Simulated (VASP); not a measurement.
# GaSb: infrared lines

GaSb, cubic, space group F4̄3m (No. 216), a = 6.053 Å. Zone-centre modes computed with LDA in VASP (10 × 10 × 10 k-points), at the computed lattice constants. Each line is drawn with a width of 10 cm⁻¹, chosen for the plot; the lines are those of transverse modes, and the longitudinal ones of polar modes lie higher.

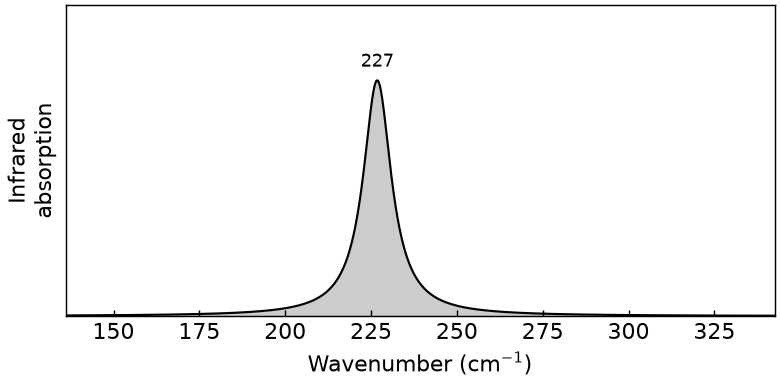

With two atoms in the primitive cell there are 3 optical modes. The two transverse ones lie at 226.8 cm⁻¹; the longitudinal one is lifted by its electric field.

Measured cost: 62 s on 4 MPI ranks of AMD EPYC 9R45 (Zen 5), shared host (VASP, DFPT phonons and dielectric response, LDA, GaSb, 2 atoms, k-mesh 10×10×10, cutoff 450 eV).
